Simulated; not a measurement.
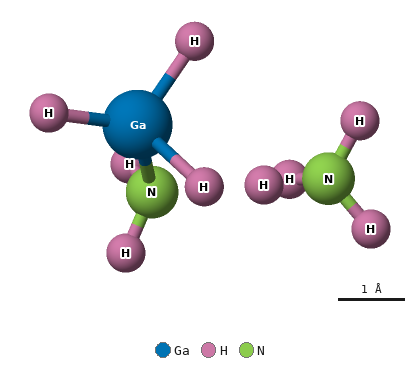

Figure 1. The structure as given in the input (ball-and-stick view, seen at an oblique angle). Sticks mark near contacts. Bond lengths as drawn: Ga–H 1.54 to 1.79 Å, Ga–N 1.87 Å and H–N 1.01 to 1.03 Å.

Geometry relaxation, with input and output: GaN2H9 (part 1 of 2)

The run: geometry relaxation of GaN2H9. Method and program: RKS PBE0-D4/def2-SVP.

The input holds or restrains some coordinates. Forces given for the steps count only the free coordinates. Figures and captions count atoms from 1; the log counts them from 0 in places.

### Input file
```yaml
crystal:
  periodic: [false, false, false]
  atoms:
    - {symbol: Ga, position_ang: [-0.980200, 0.459900, -0.954800]}
    - {symbol: H, position_ang: [0.544900, 1.373200, -0.718500]}
    - {symbol: H, position_ang: [-0.434600, -0.781700, -1.724600]}
    - {symbol: H, position_ang: [-1.921100, 1.395200, -1.745400]}
    - {symbol: H, position_ang: [0.703900, -0.832700, 0.824000]}
    - {symbol: N, position_ang: [-1.290200, -0.051200, 0.822300]}
    - {symbol: H, position_ang: [1.108200, 0.567600, -0.226700]}
    - {symbol: N, position_ang: [1.591900, -0.524400, 0.412000]}
    - {symbol: H, position_ang: [-1.521800, 0.682700, 1.489600]}
    - {symbol: H, position_ang: [-2.016700, -0.753600, 0.948600]}
    - {symbol: H, position_ang: [2.284100, -0.321900, 1.122100]}
    - {symbol: H, position_ang: [1.931700, -1.213100, -0.248600]}
basis:
  gaussian: {orbitals: def2-SVP}
hamiltonian: {xc: pbe0, dispersion: d4}
relax: {f_tol: 0.04, max_steps: 150, escape_saddle: false, constraints: [{distance: [0, 5]}, {distance: [4, 7]}, {distance: [1, 6]}, {distance: [0, 1]}, {distance: [4, 5]}, {distance: [6, 7]}]}
```

Launched with:
```bash
dft run in.yaml --threads 4 --pin off --events-out ev --progress --plain --max-ram 9574MiB
```

### Log
```
Functional definition: PBE0
  name "PBE0"
  cite "Adamo & Barone, J. Chem. Phys. 110, 6158 (1999) doi:10.1063/1.478522"
  cite "Perdew, Burke & Ernzerhof, Phys. Rev. Lett. 77, 3865 (1996) doi:10.1103/PhysRevLett.77.3865"
  parent pbe
  parameter a = 0.25
  parameter kappa = 0.804
  parameter beta = 0.06672455060314922
  exchange = (1 - a)*pbe_x(kappa = kappa, mu = beta*pi^2/3) + a*exact_x
  correlation = pbe_c(beta = beta)
1153 factors; integrals over basis functions are off by at most 3.7e-4 eV
mean field evaluation 1: about -55475.9517 eV, gradient 6.5e1 eV
mean field evaluation 2: about -55465.5195 eV, gradient 9.1e1 eV
mean field evaluation 4: about -55484.0309 eV, gradient 4.5e0 eV
mean field evaluation 8: about -55484.0836 eV, gradient 2.0e-2 eV
mean field -55484.08363120 eV, -2039.0024649840 hartree, gradient 7.1e-5 eV, S^2 0.000000; 0 other end points of the search recorded, 0 dependent functions left out
the calculation of the forces begins
reference -55484.08366223 eV, -2039.0024661242 hartree; 27, 27 occupied and 78, 78 virtual orbitals, 1153 factors
relax step   1: F+E_penalty+E_count = -55484.25522938 eV  Δ(F+E_penalty+E_count) = +0.000e0 eV  max|allowed force component| = 4.906e-1 eV/Å  Δτ_max = 0.0000 Å  (25 SCF iters, accepted)
  distance Ga 0 - N 5 held at 1.874942 Å   reaction = -6.6155e-1 eV/Å
  distance H 4 - N 7 held at 1.026322 Å   reaction = -2.8179e-1 eV/Å
  distance H 1 - H 6 held at 1.099166 Å   reaction = +7.3724e-1 eV/Å
  distance Ga 0 - H 1 held at 1.793289 Å   reaction = +8.7700e-2 eV/Å
  distance H 4 - N 5 held at 2.141770 Å   reaction = +3.2828e-1 eV/Å
  distance H 6 - N 7 held at 1.354388 Å   reaction = +7.3969e-1 eV/Å
these checks for a lower state are left out or cut short: starts, cluster_reference, orbital_swaps, neighbouring_geometries, increment
1153 factors; integrals over basis functions are off by at most 3.7e-4 eV
mean field evaluation 16: about -55484.1252 eV, gradient 1.5e-1 eV
mean field -55484.14104042 eV, -2039.0045747338 hartree, gradient 1.8e-5 eV, S^2 0.000000; 0 other end points of the search recorded, 0 dependent functions left out
[... from here on the field's lines of each further geometry are left out, up to the last ...]
relax step   2: F+E_penalty+E_count = -55484.31181242 eV  Δ(F+E_penalty+E_count) = -5.658e-2 eV  max|allowed force component| = 4.221e-1 eV/Å  Δτ_max = 0.1945 Å  (26 SCF iters, accepted)
relax step   3: F+E_penalty+E_count = -55484.33843068 eV  Δ(F+E_penalty+E_count) = -2.662e-2 eV  max|allowed force component| = 2.257e-1 eV/Å  Δτ_max = 0.0908 Å  (26 SCF iters, accepted)
relax step   4: F+E_penalty+E_count = -55484.34003859 eV  Δ(F+E_penalty+E_count) = -1.608e-3 eV  max|allowed force component| = 4.194e-1 eV/Å  Δτ_max = 0.1998 Å  (27 SCF iters, accepted)
relax step   5: F+E_penalty+E_count = -55484.36615884 eV  Δ(F+E_penalty+E_count) = -2.612e-2 eV  max|allowed force component| = 1.864e-1 eV/Å  Δτ_max = 0.0846 Å  (25 SCF iters, accepted)
relax step   6: F+E_penalty+E_count = -55484.37746521 eV  Δ(F+E_penalty+E_count) = -1.131e-2 eV  max|allowed force component| = 7.809e-2 eV/Å  Δτ_max = 0.0997 Å  (24 SCF iters, accepted)
relax step   7: F+E_penalty+E_count = -55484.38336022 eV  Δ(F+E_penalty+E_count) = -5.895e-3 eV  max|allowed force component| = 2.663e-1 eV/Å  Δτ_max = 0.1780 Å  (27 SCF iters, accepted)
relax step   8: F+E_penalty+E_count = -55484.38668230 eV  Δ(F+E_penalty+E_count) = -3.322e-3 eV  max|allowed force component| = 1.707e-1 eV/Å  Δτ_max = 0.0279 Å  (26 SCF iters, accepted)
relax step   9: F+E_penalty+E_count = -55484.38963529 eV  Δ(F+E_penalty+E_count) = -2.953e-3 eV  max|allowed force component| = 5.187e-2 eV/Å  Δτ_max = 0.1094 Å  (24 SCF iters, accepted)
relax step  10: F+E_penalty+E_count = -55484.39242366 eV  Δ(F+E_penalty+E_count) = -2.788e-3 eV  max|allowed force component| = 5.658e-2 eV/Å  Δτ_max = 0.1008 Å  (24 SCF iters, accepted)
relax step  11: F+E_penalty+E_count = -55484.39336538 eV  Δ(F+E_penalty+E_count) = -9.417e-4 eV  max|allowed force component| = 1.395e-1 eV/Å  Δτ_max = 0.0865 Å  (24 SCF iters, accepted)
relax step  12: F+E_penalty+E_count = -55484.39457199 eV  Δ(F+E_penalty+E_count) = -1.207e-3 eV  max|allowed force component| = 9.166e-2 eV/Å  Δτ_max = 0.0150 Å  (22 SCF iters, accepted)
relax step  13: F+E_penalty+E_count = -55484.39589280 eV  Δ(F+E_penalty+E_count) = -1.321e-3 eV  max|allowed force component| = 2.469e-2 eV/Å  Δτ_max = 0.0437 Å  (24 SCF iters, accepted)
relax step  14: F+E_penalty+E_count = -55484.39649343 eV  Δ(F+E_penalty+E_count) = -6.006e-4 eV  max|allowed force component| = 3.696e-2 eV/Å  Δτ_max = 0.0540 Å  (24 SCF iters, accepted)
relax step  15: F+E_penalty+E_count = -55484.39681847 eV  Δ(F+E_penalty+E_count) = -3.250e-4 eV  max|allowed force component| = 9.959e-2 eV/Å  Δτ_max = 0.0641 Å  (24 SCF iters, accepted)
relax step  16: F+E_penalty+E_count = -55484.39728204 eV  Δ(F+E_penalty+E_count) = -4.636e-4 eV  max|allowed force component| = 6.370e-2 eV/Å  Δτ_max = 0.0151 Å  (24 SCF iters, accepted)
relax step  17: F+E_penalty+E_count = -55484.39775729 eV  Δ(F+E_penalty+E_count) = -4.753e-4 eV  max|allowed force component| = 2.692e-3 eV/Å  Δτ_max = 0.0231 Å  (23 SCF iters, accepted)
the calculation of the forces begins
reference -55484.23335730 eV, -2039.0079673165 hartree; 27, 27 occupied and 78, 78 virtual orbitals, 1153 factors
relax step  18: F+E_penalty+E_count = -55484.39807729 eV  Δ(F+E_penalty+E_count) = -3.200e-4 eV  max|allowed force component| = 1.934e-2 eV/Å  Δτ_max = 0.0584 Å  (24 SCF iters, accepted)
```

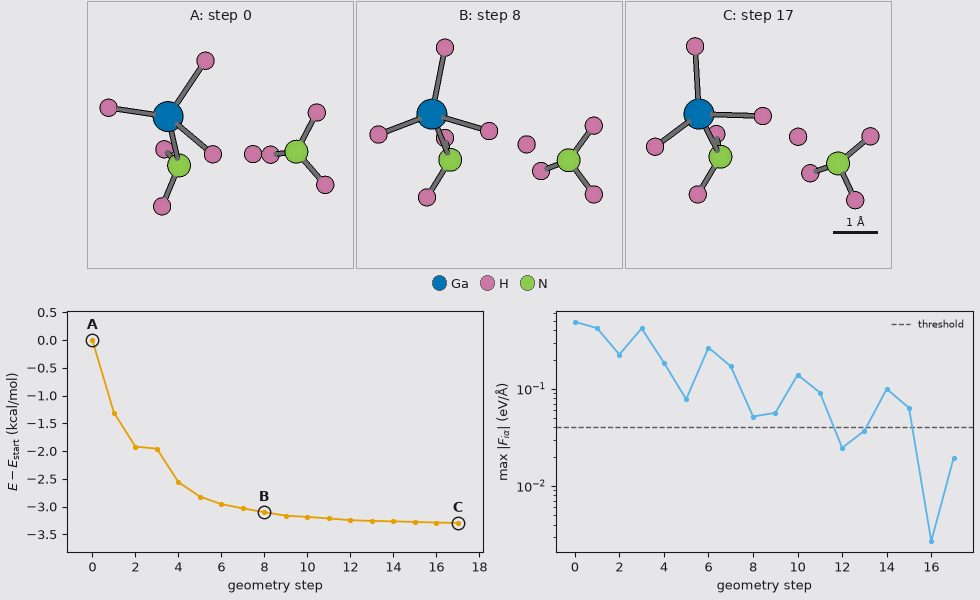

Figure 2. Frames of the restrained relaxation (ball-and-stick view, seen at a tilt) above the curves, on which the letters mark them (the first geometry is step 0 here and step 1 in the log).

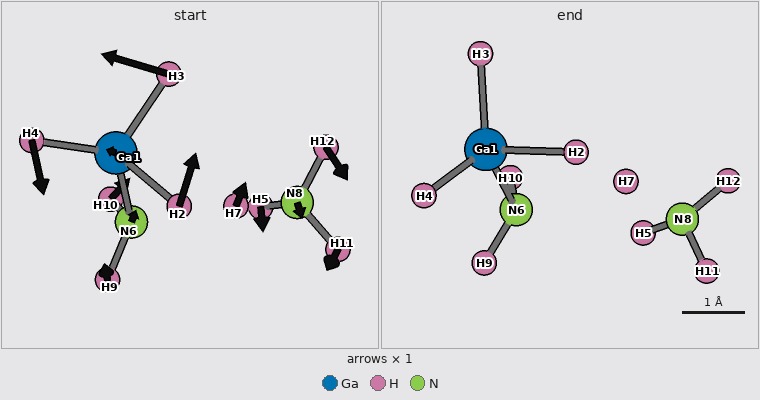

Figure 3. Before (left) and after (right) the restrained relaxation, at one scale (ball-and-stick view, seen at a tilt). The black arrows give the displacements, at true length. After 17 geometry steps the energy has fallen by 3.29 kcal/mol. Largest force component: 0.49 eV/Å at the start, 0.019 eV/Å at the end. H3 moves most after the best rigid fit: 1.16 Å. Largest moves by element: H 1.16 Å, N 0.29 Å, Ga 0.17 Å. Among the contacts that change: Ga1–H4 1.544 → 1.582 Å, Ga1–H3 1.559 → 1.582 Å, N8–H11 1.012 → 1.018 Å. Among the angles that change: H4–Ga1–N6 123.3° → 114.3°, H2–Ga1–H4 106.1° → 99.2°, H3–Ga1–H4 116.3° → 122.5°. (Atoms are counted from 1 in the order of the input.)

```
  distance Ga 0 - N 5 held at 1.874942 Å   reaction = -7.4150e-1 eV/Å
  distance H 4 - N 7 held at 1.026322 Å   reaction = -3.2820e-1 eV/Å
  distance H 1 - H 6 held at 1.099166 Å   reaction = +9.6021e-1 eV/Å
  distance Ga 0 - H 1 held at 1.793289 Å   reaction = +1.0107e-2 eV/Å
  distance H 4 - N 5 held at 2.141770 Å   reaction = +3.6155e-1 eV/Å
  distance H 6 - N 7 held at 1.354388 Å   reaction = +5.1516e-1 eV/Å
1153 factors; integrals over basis functions are off by at most 3.9e-4 eV
mean field -55484.23332499 eV, -2039.0079661293 hartree, gradient 7.7e-5 eV, S^2 0.000000; 1 other end points of the search recorded, 0 dependent functions left out
the calculation of the forces begins
reference -55484.23335730 eV, -2039.0079673165 hartree; 27, 27 occupied and 78, 78 virtual orbitals, 1153 factors
Total energy: -55484.39810959 eV, -2039.0140218518 hartree
Atom 0 at    -1.117836     0.505951    -1.048591 Å, force     0.057352     0.303797    -0.676311 eV/Å
Atom 1 at     0.649596     0.672769    -1.302044 Å, force     0.440083    -0.411912     0.748036 eV/Å
Atom 2 at    -1.457352    -0.539174    -2.186943 Å, force     0.005577     0.007396     0.004368 eV/Å
Atom 3 at    -1.531222     2.030326    -1.143441 Å, force     0.010970    -0.019344    -0.001204 eV/Å
Atom 4 at     0.813709    -0.542512     1.131392 Å, force    -0.634158    -0.005051     0.069609 eV/Å
Atom 5 at    -1.254008    -0.223217     0.673379 Å, force     0.293294    -0.345140     0.757453 eV/Å
Atom 6 at     1.170289     0.207286    -0.453298 Å, force    -0.247241     0.181040    -0.323524 eV/Å
Atom 7 at     1.702788    -0.378618     0.645579 Å, force     0.086333     0.285172    -0.566384 eV/Å
Atom 8 at    -1.696637     0.391371     1.353814 Å, force     0.000292    -0.001223    -0.005339 eV/Å
Atom 9 at    -1.766605    -1.102438     0.703903 Å, force     0.002433     0.001484     0.003457 eV/Å
Atom 10 at     2.311235     0.235280     1.183937 Å, force    -0.007664    -0.012923    -0.016477 eV/Å
Atom 11 at     2.176143    -1.257023     0.442313 Å, force    -0.007272     0.016705     0.006315 eV/Å
Dipole moment:     0.899544    -0.440912     0.885031 e Å
```

### Trajectory as extended XYZ (Å, eV, eV/Å), 18 frames, from step=1 to step=18
```
12
Properties=species:S:1:pos:R:3:forces:R:3 step=1 energy=-55484.25523
Ga   -0.9802    0.4599   -0.9548    0.1765   0.1868  -0.3818
H     0.5449    1.3732   -0.7185    0.2629  -0.5071   0.3156
H    -0.4346   -0.7817   -1.7246    0.1819  -0.4588  -0.2353
H    -1.9211    1.3952   -1.7454   -0.2620   0.4906  -0.1228
H     0.7039   -0.8327    0.8240   -0.5394   0.1022   0.2753
N    -1.2902   -0.0512    0.8223    0.1649  -0.3386   0.8567
H     1.1082    0.5676   -0.2267   -0.2190  -0.0906  -0.0936
N     1.5919   -0.5244    0.4120   -0.0763   0.7445  -0.4444
H    -1.5218    0.6827    1.4896    0.0182   0.0883  -0.0772
H    -2.0167   -0.7536    0.9486    0.0117  -0.0701  -0.1360
H     2.2841   -0.3219    1.1221    0.1754  -0.0086   0.1904
H     1.9317   -1.2131   -0.2486    0.1052  -0.1387  -0.1470
12
Properties=species:S:1:pos:R:3:forces:R:3 step=2 energy=-55484.31181
Ga   -1.0018    0.4484   -0.9863    0.2178   0.2732  -0.6391
H     0.5192    1.3553   -0.7038    0.3471  -0.5852   0.2156
H    -0.4561   -0.8196   -1.7734   -0.0480  -0.0463  -0.0950
H    -1.9169    1.5136   -1.7065    0.0115   0.0347   0.0474
H     0.7552   -0.7327    0.9828   -0.5713  -0.0548   0.0839
N    -1.2748   -0.0768    0.7927   -0.1539  -0.2973   1.0649
H     1.0859    0.5367   -0.2381   -0.1692   0.0771  -0.0235
N     1.6000   -0.5156    0.4421    0.7366   0.5059  -0.3583
H    -1.5590    0.6623    1.4436    0.0681  -0.1091  -0.2182
H    -1.9877   -0.8027    0.9016    0.1519   0.0565  -0.0799
H     2.3988   -0.2931    1.0547   -0.4221  -0.1539  -0.3573
H     1.8374   -1.2758   -0.2093   -0.1684   0.2992   0.3595
12
Properties=species:S:1:pos:R:3:forces:R:3 step=3 energy=-55484.33843
Ga   -0.9949    0.4502   -0.9722    0.1266   0.2443  -0.8143
H     0.5527    1.3328   -0.7676    0.3461  -0.6094   0.3284
H    -0.5142   -0.8263   -1.8052   -0.0624   0.0557   0.0146
H    -1.8930    1.5649   -1.6502    0.0449  -0.0238   0.0641
H     0.7671   -0.6684    1.0103   -0.5712  -0.0740   0.1373
N    -1.2830   -0.0849    0.8015   -0.1144  -0.2362   0.9939
H     1.1132    0.5342   -0.2613   -0.1978   0.0954  -0.0926
N     1.6131   -0.5018    0.4537    0.4827   0.4631  -0.4187
H    -1.6459    0.6447    1.4244    0.1158  -0.1666  -0.1914
H    -1.9495   -0.8577    0.8865    0.1757   0.1053  -0.0721
H     2.4245   -0.2901    1.0420   -0.2257  -0.0661  -0.1721
H     1.8101   -1.2976   -0.1618   -0.1203   0.2125   0.2229
12
Properties=species:S:1:pos:R:3:forces:R:3 step=4 energy=-55484.34004
Ga   -1.0581    0.4872   -0.9923    0.5161  -0.1893  -0.7191
H     0.5669    1.2292   -0.8357    0.4802  -0.4421   0.3043
H    -0.7049   -0.8117   -1.8633   -0.0583   0.1313   0.0117
H    -1.9243    1.6471   -1.5782   -0.0785   0.2022  -0.0296
H     0.7930   -0.6473    1.0301   -0.5815   0.0650   0.1963
N    -1.2575   -0.0802    0.7836    0.1624  -0.2692   0.5929
H     1.1746    0.5027   -0.2780   -0.4149   0.0249  -0.0669
N     1.6607   -0.4899    0.5049    0.0141   0.5168  -0.6369
H    -1.6994    0.6249    1.3667   -0.0375   0.0294   0.2067
H    -1.8641   -0.8961    0.8253   -0.0560  -0.0858   0.0769
H     2.4470   -0.2597    1.1061    0.0261   0.0081   0.0331
H     1.8662   -1.3061   -0.0691    0.0278   0.0086   0.0306
```

Cost: a run of the PBE0-D4/def2-SVP calculation behind this (12 atoms in its input) took 28 s of wall time on 4 threads of Arm Neoverse V1. The host was shared with other jobs. The program was a development build.
